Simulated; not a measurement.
**BaS (Fm-3m): Grüneisen parameters**

Aim: how the phonons of BaS (Fm-3m) shift with volume, and the thermal expansion that follows.

Calculated with an electronic-structure code; DFT LDA, scalar-relativistic, plane waves, PAW; PAW set soft_1.

### Step 1. The structure

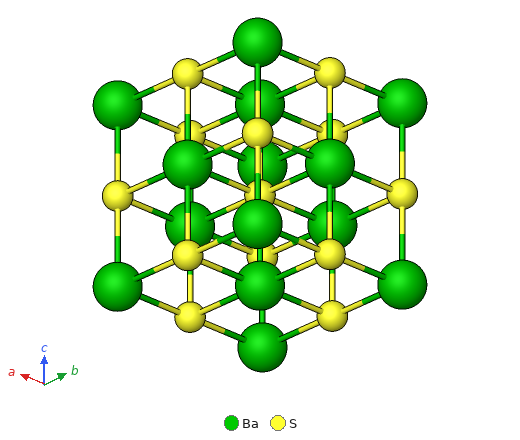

Start, viewed from a free direction; barium green, sulfur yellow. This picture shows the conventional cell, with its axes. Some periodic images of atoms are drawn too.

Structure file:

```cif
data_structure
_symmetry_space_group_name_H-M 'Fm-3m'
_symmetry_Int_Tables_number 225
_cell_length_a 6.2715
_cell_length_b 6.2715
_cell_length_c 6.2715
_cell_angle_alpha 90.000
_cell_angle_beta 90.000
_cell_angle_gamma 90.000
_cell_volume 246.67
loop_
_atom_site_label
_atom_site_type_symbol
_atom_site_symmetry_multiplicity
_atom_site_Wyckoff_symbol
_atom_site_fract_x
_atom_site_fract_y
_atom_site_fract_z
_atom_site_occupancy
Ba1 Ba 4 a 0.00000 0.00000 0.00000 1
S1 S 4 b 0.50000 0.00000 0.00000 1
```

### Step 2. Phonons on a q mesh

The cell comes from relaxations at this level that are not shown. Stability and thermal properties need the whole zone. Linear response on a 4×4×4 q mesh gives force constants as far as a supercell of that size would, and the tensors from the zone-centre run are typed in so that the long-range dipole term is interpolated apart.

input.yaml reads:

```yaml
crystal:
  lattice:
    - [0.0, 3.1357693427, 3.1357693427]
    - [3.1357693427, 0.0, 3.1357693427]
    - [3.1357693427, 3.1357693427, 0.0]
  atoms:
    - { symbol: Ba, position: [0.0, 0.0, 0.0] }
    - { symbol: S, position: [0.5, 0.5, 0.5] }
kpoints:
  mp_grid: { grid: [8, 8, 8] }
hamiltonian:
  xc: lda
  pseudopotentials: { kind: paw, paw: { folder: soft_1 }, xc_functional: pbe }
scf:
  occupations: { method: fixed }
output:
  eigenvalues: true
phonons:
  method: dfpt
  qmesh: [4, 4, 4]
  temperatures: { t_max: 1000, t_step: 50 }
  qpath:
    path:
      - [[0.0, 0.0, 0.0], [0.5, 0.0, 0.5], [0.625, 0.25, 0.625]]
      - [[0.375, 0.375, 0.75], [0.0, 0.0, 0.0], [0.5, 0.5, 0.5], [0.5, 0.25, 0.75], [0.5, 0.0, 0.5]]
    npoints: 10
  non_analytic_term:
    high_frequency_dielectric_tensor: [[5.1302, 0.0, 0.0], [0.0, 5.1302, 0.0], [0.0, 0.0, 5.1302]]
    born_effective_charges:
      - { species: Ba, tensor: [[2.6304, 0.0, 0.0], [0.0, 2.6304, 0.0], [0.0, 0.0, 2.6304]] }
      - { species: S, tensor: [[-2.6304, 0.0, 0.0], [0.0, -2.6304, 0.0], [0.0, 0.0, -2.6304]] }
    source: "zone-centre run at this cell"
```

Command:

```sh
> dft run input.yaml --threads 4 --pin off --max-ram 10240MiB --backend cpu --events-out ev --progress --plain --runs-dir out
```

Numbers of over 12 decimals in the logs are rounded to 6 here.

The log of the run:

```text
Engine: dft, x86_64-unknown-linux-gnu
Pseudopotentials: kind: paw
Pseudopotential: Ba, paw, valence charge 10, recommended cutoff 420 eV (normal), soft_1/Ba.paw
Pseudopotential: S, paw, valence charge 6, recommended cutoff 420 eV (normal), soft_1/S.paw
Functional definition: SPW92
  exchange = slater_x
  correlation = pw_c
Crystal: 2 atoms, lattice volume = 61.668 Å³
Basis set: ecut = 420 eV, 1243 PW (Γ), exchange–correlation on 60×60×60 points (8 copies of the dense FFT grid, shifted against one another)
Bands: 12, of which v1, the nominal top of the filled ones, is band 8 counted from 1 (7 counted from 0)
Symmetry: 48 space group operations
k-points: 29 of 512
Non-local potential: Ba, projectors of the file, l = 0: 3, l = 1: 2, l = 2: 2, l = 3: 2
Non-local potential: S, projectors of the file, l = 0: 2, l = 1: 2, l = 2: 1
PAW form: soft (Blöchl's): semilocal exchange-correlation on the pseudo side does not see the compensation charge
PAW frozen core: Ba, regenerated for the run's functional, and the local potential with it (the file was generated under x = pbe(κ = 0.804, μ = 0.219515), c = pbe(β = 0.066725))
PAW frozen core: S, regenerated for the run's functional, and the local potential with it (the file was generated under x = pbe(κ = 0.804, μ = 0.219515), c = pbe(β = 0.066725))
PAW one-centre angular grid: Ba, 194 points (default); XC on 64 Gauss nodes
PAW one-centre angular grid: S, 110 points (default); XC on 64 Gauss nodes
Initial density: superposition of atomic densities (chi_scale 0.1, normalization cell, long waves kept (reshape's long-wave potential 0.00 eV rms))
Initial wavefunctions: pseudopotential atomic-orbital guess
Functional: x = slater, c = lda
SCF iter   1: F=—  HF=-6653.776245 eV  |F-HF|=—  |Δ(HF+E_count)|=         —  Δρ=2.24e-2  dr2=5.44e-1  ethr=3.10e-3  ⟨swp⟩=5.5  Hψ=2052  notcnv=0  defer=37
preconditioner: auto → none  [insulator: Δε(μ)=1.632 eV  Ē_g=11.948 eV  n_scr=14 (ndim 8)  ℏωp=17.7 eV  f_vac=0.000  ε∞_Penn≈3.2]
SCF iter   2: F=—  HF=-6653.598354 eV  |F-HF|=—  |Δ(HF+E_count)|=   1.78e-1  Δρ=8.70e-3  dr2=9.08e-2  ethr=3.10e-3  ⟨swp⟩=3.6  Hψ=937  notcnv=0  defer=42
SCF iter   3: F=—  HF=-6653.582648 eV  |F-HF|=—  |Δ(HF+E_count)|=   1.57e-2  Δρ=4.62e-3  dr2=1.59e-2  ethr=5.67e-4  ⟨swp⟩=2.0  Hψ=484  notcnv=0  defer=50
SCF iter   4: F=—  HF=-6653.580348 eV  |F-HF|=—  |Δ(HF+E_count)|=   2.30e-3  Δρ=8.76e-4  dr2=5.56e-4  ethr=9.91e-5  ⟨swp⟩=2.3  Hψ=517  notcnv=0  defer=52
SCF iter   5: F=—  HF=-6653.580399 eV  |F-HF|=—  |Δ(HF+E_count)|=   5.19e-5  Δρ=9.44e-5  dr2=3.49e-6  ethr=3.48e-6  ⟨swp⟩=2.6  Hψ=561  notcnv=0  defer=53
SCF iter   6: F=—  HF=-6653.580402 eV  |F-HF|=—  |Δ(HF+E_count)|=   2.03e-6  Δρ=2.00e-5  dr2=3.71e-7  ethr=2.18e-8  ⟨swp⟩=2.0  Hψ=580  notcnv=0  defer=28
SCF iter   7: F=—  HF=-6653.580400 eV  |F-HF|=—  |Δ(HF+E_count)|=   2.03e-6  Δρ=2.20e-6  dr2=3.97e-9  ethr=2.32e-9  ⟨swp⟩=2.0  Hψ=574  notcnv=0  defer=14
SCF iter   8: F=—  HF=-6653.580400 eV  |F-HF|=—  |Δ(HF+E_count)|=   1.85e-9  Δρ=2.03e-7  dr2=2.96e-11  ethr=2.48e-11  ⟨swp⟩=2.8  Hψ=576  notcnv=0  defer=14
SCF iter   9: F=-6653.580400 eV  HF=-6653.580400 eV  |F-HF|=1.82e-12  |Δ(HF+E_count)|=  1.73e-11  Δρ=1.47e-8  dr2=1.22e-13  ethr=1.00e-12  ⟨swp⟩=9.2  Hψ=2626  notcnv=0
SCF 1 converged in 9 iterations: F = -6653.580400 eV  dr2 = 1.22e-13
  greatest PAW one-centre occupation: 0.956 electrons in one spin orbital (limit 2), on the Ba atom at site 0 (counted from 0), in its partial waves of l = 0
NSCF: frozen V_eff on 29 k-points
NSCF: frozen V_eff on 59 k-points
DFPT response loops at q = (0, 0, 0) (fractional): preconditioner auto → none (the input reference at scf.mixing.eps_inf says where Resta's filter doesn't serve); β = 0.50; Broyden in place of MSR1
NSCF: frozen V_eff on 576 k-points
DFPT response loops at q = (0, 0, 0.25) (fractional): mixed as the last ones told, above
NSCF: frozen V_eff on 300 k-points
DFPT response loops at q = (0, 0, -0.5) (fractional): preconditioner auto → Resta (q_TF=auto, 2.179 Å⁻¹)  ε∞=5.6 (no band partly filled); β = 1.00, the filter's whole step (`scf.mixing.beta` (0.50) is not read by the response loops at its default; to damp them type it under 1.00, their step now; it binds the ground state too); Broyden in place of MSR1
NSCF: frozen V_eff on 328 k-points
DFPT response loops at q = (0, 0.25, 0.25) (fractional): preconditioner auto → none (the input reference at scf.mixing.eps_inf says where Resta's filter doesn't serve); β = 0.50; Broyden in place of MSR1
NSCF: frozen V_eff on 1024 k-points
DFPT response loops at q = (0, 0.25, -0.5) (fractional): preconditioner auto → Resta (q_TF=auto, 2.179 Å⁻¹)  ε∞=5.6 (no band partly filled); β = 1.00, the filter's whole step (`scf.mixing.beta` (0.50) is not read by the response loops at its default; to damp them type it under 1.00, their step now; it binds the ground state too); Broyden in place of MSR1
NSCF: frozen V_eff on 576 k-points
DFPT response loops at q = (0, 0.25, -0.25) (fractional): mixed as the last ones told, above
NSCF: frozen V_eff on 190 k-points
DFPT response loops at q = (0, -0.5, -0.5) (fractional): mixed as the last ones told, above
NSCF: frozen V_eff on 328 k-points
DFPT response loops at q = (0.25, -0.5, -0.25) (fractional): mixed as the last ones told, above
SCF converged after 9 iterations
Free energy (F): -6653.580400 eV
Harris-Foulkes:  -6653.580400 eV  (|F-HF|=1.82e-12)
Internal energy: -6653.580400 eV  (E = F + TS)
E sigma→0 (E₀):  -6653.580400 eV
Fermi energy:    6.083156 eV
--- Per-component energies (eV) ---
  E_band       = -45.338187
  E_kinetic    = 267.039792
  E_local      = -416.700018  (includes V_loc(G=0)·N_el)
  E_nonlocal   = 131.871060
  E_hartree    = 120.155466
  E_xc         = -286.013733
  E_vxc        = -213.128535  (∫ρ·V_xc dr)
  E_paw        = -5604.410146  (= ΣΔE_a)
  E_vpaw       = -54.731407  (= ΣTr[D̂ρ^β])
  E_aug_tail   = -0.000004  (compensation charges beyond the density's cutoff)
  E_ewald      = -865.958534
  E_core_change = 0.435718  (= ΣΔE_core)
  E_smearing   = -0.000000  (= −TS)
  E_closure    = 0.000000  (closes the sum)
  Σ components = -6653.580400   (vs F -6653.580400, Δ=0.00e0)
--- Band table (eV; the first three rows and the last of 29) ---
  k-point 0: bands = [... 4 lower, -4.2567, 6.0832, 6.0832, 6.0832, 9.7506, 9.9016, 9.9016, 9.9016]
  k-point 1: bands = [... 4 lower, -3.7925, 5.6475, 5.8625, 5.8625, 9.8745, 10.1384, 10.1384, 10.3815]
  k-point 2: bands = [... 4 lower, -3.2432, 4.8651, 5.4270, 5.4270, 10.0640, 10.8053, 10.8053, 11.6474]
  k-point 28: bands = [... 4 lower, -3.4276, 4.9102, 5.6828, 5.6828, 10.2578, 10.2578, 12.6337, 13.1119]
--- Phonons (Γ-DFPT): 2 representative perturbations + reference (Σ response iterations 6) ---
  ASR residual: 1.788e-5 → 0.000e0 eV/Å²; symmetrization residual: 3.532e-6 eV/Å²
  ASR residual per site (eV/Å²): 1.79e-5 9.52e-6
  Γ frequencies (cm⁻¹): 0.00 0.00 0.00 151.42 151.42 151.42
--- Phonons (arbitrary-q DFPT): 8 irreducible q on the 4×4×4 mesh ---
  q = [0.0000, 0.0000, 0.0000] (star 1, of the zone-centre solve; hermiticity 3.22e-6, symmetrization 3.00e-13): -0.00 -0.00 0.00 151.42 151.42 151.42
  q = [0.0000, 0.0000, 0.2500] (star 8, 2 solved perturbations on 288 of 512 k-point pairs; hermiticity 1.30e-6, symmetrization 1.61e-13): 57.35 57.35 88.98 163.49 163.49 244.49
  q = [0.0000, 0.0000, -0.5000] (star 4, 2 solved perturbations on 150 of 512 k-point pairs; hermiticity 4.70e-14, symmetrization 1.26e-13): 77.81 77.81 137.05 173.48 173.48 228.09
  q = [0.0000, 0.2500, 0.2500] (star 6, 4 solved perturbations in 528 linear systems a pass and spin channel, the states on 164 of 512 k-point pairs; hermiticity 3.89e-7, symmetrization 3.35e-14): 45.40 45.40 103.57 159.76 159.76 221.20
  q = [0.0000, 0.2500, -0.5000] (star 24, 4 solved perturbations in 1600 linear systems a pass and spin channel, the states on 512 of 512 k-point pairs; hermiticity 8.16e-7, symmetrization 1.15e-14): 72.59 85.91 112.59 166.57 173.35 205.01
  q = [0.0000, 0.2500, -0.2500] (star 12, 4 solved perturbations in 904 linear systems a pass and spin channel, the states on 288 of 512 k-point pairs; hermiticity 1.03e-6, symmetrization 4.82e-14): 70.88 78.05 118.03 169.91 170.84 219.89
  q = [0.0000, -0.5000, -0.5000] (star 3, 4 solved perturbations in 308 linear systems a pass and spin channel, the states on 95 of 512 k-point pairs; hermiticity 1.60e-6, symmetrization 4.79e-14): 62.91 62.91 105.45 160.29 160.29 177.90
  q = [0.2500, -0.5000, -0.2500] (star 6, 4 solved perturbations in 502 linear systems a pass and spin channel, the states on 164 of 512 k-point pairs; hermiticity 1.58e-6, symmetrization 6.92e-14): 88.29 88.29 97.65 172.79 172.79 186.88
  sum rule: each row above includes the acoustic sum rule's correction from the zone centre's row sums; it moved no ω² by more than (0.28 cm⁻¹)²
  mesh force constants: q→R imaginary residual 3.17e-18; ASR residual 1.788e-5 → 0.000e0 eV/Å²; symmetrization residual 5.329e-15 eV/Å²
  interpolated dispersion: 63 rows × 6 modes
  density of states and harmonic sums: on the 20×20×20 q-mesh, interpolated from the force constants of a 4×4×4 supercell (with the dipole–dipole term of supplied tensors)
  largest difference from the sums on the solved wave vectors: F 1.27e-2 eV, S 1.67e-5 and C_V 4.00e-6 eV/K
  zero-point energy: 0.049642 eV/cell   skipped modes (ω ≤ 0): 3   left out of the sums: 6.25e-5 of the cell's modes: C_V's classical limit lies that fraction below 3 k_B per atom; for a crystal, a wire or a layer, F and S can be off by more, and a phonons.interpolated_qmesh denser along its periods is the remedy for the sampling
```

Run time: 49 s. Hardware: 4 threads of AMD EPYC 9R14 (Zen 4), shared host; peak memory 1.1 GiB; 3.1 min of CPU time.

Numbers from this step:

- gap on the k-mesh: 1.915 eV
- volume per atom: 30.83 Å³
- sum-rule residual before enforcement: 1.79e-5 eV/Å²
- lowest frequency on the path: 0 cm⁻¹
- point group: m-3m
- highest frequency on the path or at a solved wavevector: 253.6 cm⁻¹
- mean frequency: 133.5 cm⁻¹
- Debye temperature (second moment): 268 K
- logarithmic mean frequency: 120.9 cm⁻¹
- highest optical mode at the zone centre (no LO-TO term): 151.4 cm⁻¹
- lowest optical zone-centre mode: 151.4 cm⁻¹
- lowest mode on the q mesh (acoustic modes at Γ apart): 45.4 cm⁻¹
- zero-point energy per atom: 24.82 meV
- heat capacity at 300 K: 23.98 J/(mol atoms K)
- vibrational entropy at 300 K: 39.03 J/(mol atoms K)
- edges of the widest gap between branches, on path and mesh: 137.1, 151.4 cm⁻¹

Frequencies (cm⁻¹) solved at each irreducible wavevector; negative means imaginary. Frequencies by wavevector, by row:

```csv
q in reciprocal lattice units,star,mode 1,mode 2,mode 3,mode 4,mode 5,mode 6
0 0 0,1,0,0,0,151.4,151.4,151.4
0 0 0.25,8,57.4,57.4,89,163.5,163.5,244.5
0 0 -0.5,4,77.8,77.8,137.1,173.5,173.5,228.1
0 0.25 0.25,6,45.4,45.4,103.6,159.8,159.8,221.2
0 0.25 -0.5,24,72.6,85.9,112.6,166.6,173.3,205
0 0.25 -0.25,12,70.9,78,118,169.9,170.8,219.9
0 -0.5 -0.5,3,62.9,62.9,105.5,160.3,160.3,177.9
0.25 -0.5 -0.25,6,88.3,88.3,97.7,172.8,172.8,186.9
```

Symmetry leaves 8 wavevectors to solve. The lowest mode among them, the acoustic zeros apart, lies at q = (0, 0.25, 0.25) and is real, 45.4 cm⁻¹.

### Step 3. Relaxing at another volume, volume ratio 0.97

The volume is scaled by 0.97 and held; symmetry leaves nothing to relax, so this is a single point. The modes can then be followed against volume.

input.yaml, the sections that differ from step 2:

```yaml
crystal:
  lattice:
    - [0.0, 3.1040927392, 3.1040927392]
    - [3.1040927392, 0.0, 3.1040927392]
    - [3.1040927392, 3.1040927392, 0.0]
  atoms:
    - { symbol: Ba, position: [0.0, 0.0, 0.0] }
    - { symbol: S, position: [0.5, 0.5, 0.5] }
output:
  forces: true
  stress: true
  eigenvalues: true
# kpoints, hamiltonian, scf: as in step 2
# phonons: removed
```

The log of the run:

```text
[...]
Crystal: 2 atoms, lattice volume = 59.818 Å³
Basis set: ecut = 420 eV, 1211 PW (Γ)
Bands: 12, of which v1, the nominal top of the filled ones, is band 8 counted from 1 (7 counted from 0)
Symmetry: 48 space group operations
[...]
k-points: 29 of 512
[...]
--- Band table (eV; the first three rows and the last of 29) ---
  k-point 0: bands = [... 4 lower, -3.9871, 6.3955, 6.3955, 6.3955, 10.2138, 10.2138, 10.2138, 10.2283]
  k-point 1: bands = [... 4 lower, -3.4378, 5.9490, 6.1612, 6.1612, 10.1951, 10.4583, 10.4583, 10.8630]
  k-point 2: bands = [... 4 lower, -2.8490, 5.1430, 5.7023, 5.7023, 10.3928, 11.1472, 11.1472, 12.1554]
  k-point 28: bands = [... 4 lower, -3.0542, 5.1747, 6.0275, 6.0275, 10.5887, 10.5887, 13.1072, 13.5630]
[key lines of the parts left out:]
SCF converged after 7 iterations
Free energy (F): -6653.571055 eV
Fermi energy:    6.395455 eV
P = ⅓ Tr σ = 1.6594 GPa (16.594 kbar)
```

The job ended after 0.42 s (4 threads; peak memory 0.39 GiB; 1 s of CPU time).

This step gave:

```yaml
pressure: 1.659 GPa
gap_on_the_k_mesh: 1.857 eV
volume_per_atom: 29.91 Å³
direct_gap_on_mesh: 1.901 eV
```

At this level the gap is 1.86 eV on the k-mesh of the self-consistent run, which can miss the band edges.

(Continued in part 2 of 2.)

[Logs are printed without paths, hosts, clocks, repeated set-up lines and the standing remarks that a program may print on its own settings, such as how far it seeks lower states.]

[Hosts, paths, dates, database ids (printed as entryN), source tags and the programs' standing remarks are cut or masked in the printed files.]
